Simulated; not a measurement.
**CHSi (quartet): one geometry, many settings at scale of all distances = 1.976**

Aim: run CHSi (quartet) at one geometry under a spread of methods and options, and see what each costs and gives.

Method: the settings change from run to run; program: unnamed code, Gaussian basis.

16 further runs of the same task are left out: 15 that didn't finish, 1 set aside as unsound or not needed.

## (1) The system

The geometry derives from a PBE0/def2-TZVP stationary point (not a proven minimum). All distances are scaled together.

3 atoms, charge 0, spin multiplicity 4.

Atoms are counted from 1 here; the program's logs count them from 0.

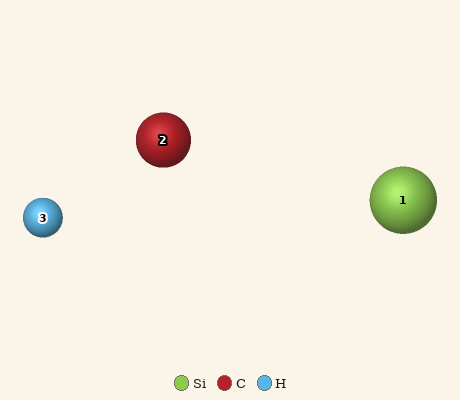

The structure; silicon green, carbon red, hydrogen blue; atoms are numbered from 1 in the order of the file.

## (2) CASCI(7,6)/6-31G

in.yaml reads:

```yaml
crystal:
  periodic: [false, false, false]
  atoms:
    - {symbol: Si, position_ang: [0.000000, 0.064325, 1.219652]}
    - {symbol: C, position_ang: [0.000000, -0.250997, -2.506663]}
    - {symbol: H, position_ang: [0.000000, 1.198541, -4.115082]}
basis:
  gaussian: {orbitals: 6-31G}
magnetization: {spin_polarized: false, initial_magnetization: 3}
correlation: {active_space: {window: {electrons: 7, orbitals: 6}, fixed_orbitals: true, states: [{multiplicity: 4, weights: [1, 1]}], root: 0}}
```

Run with:

```bash
> dft run in.yaml --threads 1 --pin off --events-out ev --progress --plain --max-ram 2393MiB
```

The log of the run:

```text
Functional definition: HF
  name "HF"
  cite "Fock, Z. Phys. 61, 126 (1930) doi:10.1007/BF01340294"
  parent pbe
  exchange = exact_x
  correlation = 0
491 factors; integrals over basis functions are off by at most 5.9e-8 eV
mean field evaluation 1: about -8893.0104 eV, gradient 1.1e1 eV
mean field evaluation 2: about -8893.0104 eV, gradient 1.1e1 eV
mean field evaluation 4: about -8894.2994 eV, gradient 4.5e0 eV
mean field evaluation 8: about -8896.4305 eV, gradient 1.5e0 eV
mean field evaluation 16: about -8896.4882 eV, gradient 1.5e-3 eV
mean field evaluation 32: about -8896.4972 eV, gradient 9.4e-3 eV
mean field evaluation 64: about -8896.0673 eV, gradient 2.5e0 eV
mean field evaluation 96: about -8896.4972 eV, gradient 1.7e-6 eV
mean field evaluation 128: about -8896.4972 eV, gradient 4.3e-4 eV
mean field evaluation 160: about -8896.6818 eV, gradient 1.4e-1 eV
mean field evaluation 192: about -8896.6821 eV, gradient 7.1e-2 eV
mean field evaluation 224: about -8895.8544 eV, gradient 3.7e-1 eV
mean field evaluation 256: about -8896.4513 eV, gradient 2.7e-1 eV
mean field evaluation 288: about -8895.0105 eV, gradient 5.0e0 eV
mean field evaluation 320: about -8896.4952 eV, gradient 1.3e-1 eV
mean field evaluation 352: about -8896.4882 eV, gradient 4.1e-5 eV
mean field -8896.68270099 eV, -326.9470588734 hartree, gradient 5.1e-6 eV, S^2 3.750000; 20 other end points of the search recorded, 0 dependent functions left out
reference -8896.68270099 eV, -326.9470588734 hartree; 12, 9 occupied and 12, 15 virtual orbitals, 491 factors
state -8897.94637120 eV, -326.9934978971 hartree
state -8897.66153371 eV, -326.9830303121 hartree
Total energy: -8897.94637120 eV, -326.9934978971 hartree
```

Wall time 1.2 s (1 thread of Arm Neoverse V1, shared host).

From the report: 44 determinants; active occupations (of the averaged states) 2.00, 1.04, 1.02, 1.00, 0.98, 0.96.

## (3) NEVPT4(SD)(3,8)/6-31G

Changes to in.yaml since step 2:

```diff
@@ -9,2 +9,2 @@
 magnetization: {spin_polarized: false, initial_magnetization: 3}
-correlation: {active_space: {window: {electrons: 7, orbitals: 6}, fixed_orbitals: true, states: [{multiplicity: 4, weights: [1, 1]}], root: 0}}
+correlation: {method: fic_nevpt4_sd, electrons: outside_noble_gas, active_space: {window: {electrons: 3, orbitals: 8}}}
```

Launched as before.

The log of the run, shortened:

```text
Functional definition: HF
  name "HF"
  cite "Fock, Z. Phys. 61, 126 (1930) doi:10.1007/BF01340294"
  parent pbe
[...]
299 factors; integrals over basis functions are off by at most 1.6e-4 eV
[...]
mean field -8896.68257433 eV, -326.9470542186 hartree, gradient 1.0e-5 eV, S^2 3.750000; 20 other end points of the search recorded, 0 dependent functions left out
reference -8896.68257433 eV, -326.9470542186 hartree; 12, 9 occupied and 12, 15 virtual orbitals, 299 factors
state -8896.80573568 eV, -326.9515803149 hartree
state -8896.80573568 eV, -326.9515803149 hartree; corrected -8898.61032551 eV, -327.0178977676 hartree
state -8896.56815124 eV, -326.9428492474 hartree
state -8896.56815124 eV, -326.9428492474 hartree; corrected -8900.00636178 eV, -327.0692011543 hartree
state -8896.56815124 eV, -326.9428492474 hartree; corrected -8900.00636178 eV, -327.0692011543 hartree
WARN: the results are in doubt because another end's mean lies 0.238 eV lower, and its corrected mean 1.396 eV higher
Total energy: -8900.00636178 eV, -327.0692011543 hartree
In doubt: another end's mean lies 0.238 eV lower, and its corrected mean 1.396 eV higher
```

It took 6.5 s on 1 thread of Arm Neoverse V1, shared host.

From the report: 31 determinants; active occupations 1.00, 0.62, 0.62, 0.38, 0.38, 0.00, 0.00, 0.00. The program marks this result as in doubt; its last lines say why.

## (4) MRCISD+Q(relaxed)(5,4)/6-31G

Changes to in.yaml since step 3:

```diff
@@ -9,2 +9,4 @@
 magnetization: {spin_polarized: false, initial_magnetization: 3}
-correlation: {method: fic_nevpt4_sd, electrons: outside_noble_gas, active_space: {window: {electrons: 3, orbitals: 8}}}
+hamiltonian: {pseudopotentials: {relativity: scalar}}
+correlation: {method: fic_mrcisd_q_relaxed, electrons: valence, active_space: {window: {electrons: 5, orbitals: 4}}}
+accuracy: high
```

Same command.

The log of the run:

```text
Functional definition: HF
  name "HF"
  cite "Fock, Z. Phys. 61, 126 (1930) doi:10.1007/BF01340294"
  parent pbe
  exchange = exact_x
  correlation = 0
497 factors; integrals over basis functions are off by at most 3.3e-9 eV
mean field evaluation 1: about -8908.2616 eV, gradient 1.1e1 eV
mean field evaluation 2: about -8908.2617 eV, gradient 1.1e1 eV
mean field evaluation 4: about -8909.5675 eV, gradient 4.6e0 eV
mean field evaluation 8: about -8911.6894 eV, gradient 1.8e0 eV
mean field evaluation 16: about -8911.7193 eV, gradient 1.9e-8 eV
mean field evaluation 32: about -8911.7283 eV, gradient 9.0e-3 eV
mean field evaluation 64: about -8911.3670 eV, gradient 1.0e-4 eV
mean field evaluation 96: about -8911.7283 eV, gradient 4.1e-3 eV
mean field evaluation 128: about -8911.7281 eV, gradient 6.6e-9 eV
mean field evaluation 160: about -8911.7283 eV, gradient 2.5e-8 eV
mean field evaluation 192: about -8911.9125 eV, gradient 8.2e-2 eV
mean field evaluation 224: about -8911.4434 eV, gradient 5.3e0 eV
mean field evaluation 256: about -8911.6647 eV, gradient 2.9e-1 eV
mean field evaluation 288: about -8911.9072 eV, gradient 1.8e-1 eV
mean field evaluation 320: about -8911.6301 eV, gradient 1.3e-1 eV
mean field evaluation 352: about -8911.7141 eV, gradient 2.9e-1 eV
mean field -8911.91336536 eV, -327.5067754653 hartree, gradient 1.3e-8 eV, S^2 3.750000; 20 other end points of the search recorded, 0 dependent functions left out
[... 1 line left out ...]
state -8911.91336536 eV, -327.5067754653 hartree
contracted CI cycle   1: correlation 0.00000000 eV, 0.0000000000 hartree, residual 8.15e0 eV
contracted CI cycle   2: correlation -1.94601126 eV, -0.0715145948 hartree, residual 1.60e0 eV
contracted CI cycle   3: correlation -2.02654561 eV, -0.0744741774 hartree, residual 6.64e-1 eV
contracted CI cycle   4: correlation -2.04478526 eV, -0.0751444723 hartree, residual 4.67e-1 eV
contracted CI cycle   5: correlation -2.05784572 eV, -0.0756244352 hartree, residual 4.48e-1 eV
contracted CI cycle   6: correlation -2.06763563 eV, -0.0759842080 hartree, residual 2.69e-1 eV
contracted CI cycle   7: correlation -2.07076614 eV, -0.0760992522 hartree, residual 1.55e-1 eV
contracted CI cycle   8: correlation -2.07221448 eV, -0.0761524776 hartree, residual 1.48e-1 eV
contracted CI cycle   9: correlation -2.07325431 eV, -0.0761906907 hartree, residual 1.12e-1 eV
contracted CI cycle  10: correlation -2.07381221 eV, -0.0762111931 hartree, residual 7.05e-2 eV
contracted CI cycle  11: correlation -2.07400344 eV, -0.0762182207 hartree, residual 5.04e-2 eV
contracted CI cycle  12: correlation -2.07418724 eV, -0.0762249751 hartree, residual 5.65e-2 eV
contracted CI cycle  13: correlation -2.07433694 eV, -0.0762304764 hartree, residual 4.39e-2 eV
contracted CI cycle  14: correlation -2.07442552 eV, -0.0762337318 hartree, residual 3.08e-2 eV
contracted CI cycle  15: correlation -2.07446325 eV, -0.0762351184 hartree, residual 1.62e-2 eV
contracted CI cycle  16: correlation -2.07447145 eV, -0.0762354195 hartree, residual 8.12e-3 eV
contracted CI cycle  17: correlation -2.07447361 eV, -0.0762354989 hartree, residual 3.83e-3 eV
contracted CI cycle  18: correlation -2.07447425 eV, -0.0762355227 hartree, residual 2.55e-3 eV
contracted CI cycle  19: correlation -2.07447458 eV, -0.0762355345 hartree, residual 2.17e-3 eV
contracted CI cycle  20: correlation -2.07447494 eV, -0.0762355480 hartree, residual 2.10e-3 eV
contracted CI cycle  21: correlation -2.07447515 eV, -0.0762355556 hartree, residual 1.52e-3 eV
contracted CI cycle  22: correlation -2.07447526 eV, -0.0762355597 hartree, residual 1.09e-3 eV
contracted CI cycle  23: correlation -2.07447531 eV, -0.0762355614 hartree, residual 6.45e-4 eV
contracted CI cycle  24: correlation -2.07447532 eV, -0.0762355620 hartree, residual 3.87e-4 eV
contracted CI cycle  25: correlation -2.07447533 eV, -0.0762355622 hartree, residual 2.74e-4 eV
contracted CI cycle  26: correlation -2.07447533 eV, -0.0762355624 hartree, residual 2.15e-4 eV
[... 330 lines left out ...]
contracted CI cycle  12: correlation -3.54609212 eV, -0.1303164818 hartree, residual 3.11e-3 eV
contracted CI cycle  13: correlation -3.54609252 eV, -0.1303164967 hartree, residual 1.48e-3 eV
contracted CI cycle  14: correlation -3.54609260 eV, -0.1303164994 hartree, residual 7.29e-4 eV
contracted CI cycle  15: correlation -3.54609262 eV, -0.1303165001 hartree, residual 3.43e-4 eV
contracted CI cycle  16: correlation -3.54609262 eV, -0.1303165003 hartree, residual 1.63e-4 eV
contracted CI cycle  17: correlation -3.54609263 eV, -0.1303165003 hartree, residual 9.61e-5 eV
contracted CI cycle  18: correlation -3.54609263 eV, -0.1303165004 hartree, residual 6.46e-5 eV
contracted CI cycle  19: correlation -3.54609263 eV, -0.1303165004 hartree, residual 3.01e-5 eV
contracted CI cycle  20: correlation -3.54609263 eV, -0.1303165004 hartree, residual 1.46e-5 eV
contracted CI cycle  21: correlation -3.54609263 eV, -0.1303165004 hartree, residual 6.92e-6 eV
contracted CI cycle  22: correlation -3.54609263 eV, -0.1303165004 hartree, residual 3.50e-6 eV
contracted CI cycle  23: correlation -3.54609263 eV, -0.1303165004 hartree, residual 2.32e-6 eV
contracted CI cycle  24: correlation -3.54609263 eV, -0.1303165004 hartree, residual 1.40e-6 eV
state -8911.72812636 eV, -327.4999680574 hartree; corrected -8916.10091250 eV, -327.6606649843 hartree
state -8911.72812636 eV, -327.4999680574 hartree; corrected -8916.10091250 eV, -327.6606649843 hartree
state -8911.72827020 eV, -327.4999733433 hartree
contracted CI cycle   1: correlation 0.00000000 eV, 0.0000000000 hartree, residual 9.79e0 eV
contracted CI cycle   2: correlation -3.01613916 eV, -0.1108410699 hartree, residual 3.20e0 eV
contracted CI cycle   3: correlation -3.42673533 eV, -0.1259302006 hartree, residual 1.52e0 eV
contracted CI cycle   4: correlation -3.51595762 eV, -0.1292090593 hartree, residual 6.32e-1 eV
contracted CI cycle   5: correlation -3.52777691 eV, -0.1296434101 hartree, residual 1.99e-1 eV
contracted CI cycle   6: correlation -3.52915174 eV, -0.1296939343 hartree, residual 7.63e-2 eV
contracted CI cycle   7: correlation -3.52937099 eV, -0.1297019916 hartree, residual 4.11e-2 eV
contracted CI cycle   8: correlation -3.52944052 eV, -0.1297045468 hartree, residual 2.23e-2 eV
contracted CI cycle   9: correlation -3.52945923 eV, -0.1297052344 hartree, residual 1.15e-2 eV
contracted CI cycle  10: correlation -3.52946591 eV, -0.1297054798 hartree, residual 8.62e-3 eV
contracted CI cycle  11: correlation -3.52946989 eV, -0.1297056262 hartree, residual 6.98e-3 eV
contracted CI cycle  12: correlation -3.52947218 eV, -0.1297057104 hartree, residual 4.01e-3 eV
contracted CI cycle  13: correlation -3.52947280 eV, -0.1297057330 hartree, residual 2.06e-3 eV
contracted CI cycle  14: correlation -3.52947296 eV, -0.1297057389 hartree, residual 1.14e-3 eV
contracted CI cycle  15: correlation -3.52947302 eV, -0.1297057411 hartree, residual 6.82e-4 eV
contracted CI cycle  16: correlation -3.52947304 eV, -0.1297057418 hartree, residual 4.41e-4 eV
contracted CI cycle  17: correlation -3.52947305 eV, -0.1297057421 hartree, residual 2.74e-4 eV
contracted CI cycle  18: correlation -3.52947305 eV, -0.1297057422 hartree, residual 1.23e-4 eV
contracted CI cycle  19: correlation -3.52947305 eV, -0.1297057422 hartree, residual 6.08e-5 eV
contracted CI cycle  20: correlation -3.52947305 eV, -0.1297057423 hartree, residual 4.15e-5 eV
contracted CI cycle  21: correlation -3.52947305 eV, -0.1297057423 hartree, residual 2.61e-5 eV
contracted CI cycle  22: correlation -3.52947305 eV, -0.1297057423 hartree, residual 1.43e-5 eV
contracted CI cycle  23: correlation -3.52947305 eV, -0.1297057423 hartree, residual 6.33e-6 eV
contracted CI cycle  24: correlation -3.52947305 eV, -0.1297057423 hartree, residual 2.90e-6 eV
contracted CI cycle  25: correlation -3.52947305 eV, -0.1297057423 hartree, residual 1.64e-6 eV
contracted CI cycle  26: correlation -3.52947305 eV, -0.1297057423 hartree, residual 7.97e-7 eV
contracted CI cycle  27: correlation -3.52947305 eV, -0.1297057423 hartree, residual 3.28e-7 eV
state -8911.72827020 eV, -327.4999733433 hartree; corrected -8916.07448084 eV, -327.6596936385 hartree
state -8911.72812636 eV, -327.4999680574 hartree; corrected -8916.10091250 eV, -327.6606649843 hartree
the orbitals are reached from a further start. From the first start the search ends at -8911.91336536 eV, -327.5067754653 hartree
WARN: 1 active orbitals are nearly empty or full. The corrections depend on them more than the energy does, and are more stable in an active space without them
WARN: the results are in doubt because another end's mean lies 0.185 eV lower, and its corrected mean 1.873 eV higher
Total energy: -8916.10091250 eV, -327.6606649843 hartree
Relativity: scalar
In doubt: another end's mean lies 0.185 eV lower, and its corrected mean 1.873 eV higher
```

Run time: 6 s. Hardware: 1 thread of Arm Neoverse V1, shared host.

From the report: 3 determinants; active occupations 2.00, 1.00, 1.00, 1.00. Mind the lines of doubt at the end of the log.

(Part 1 of 2 ends here.)
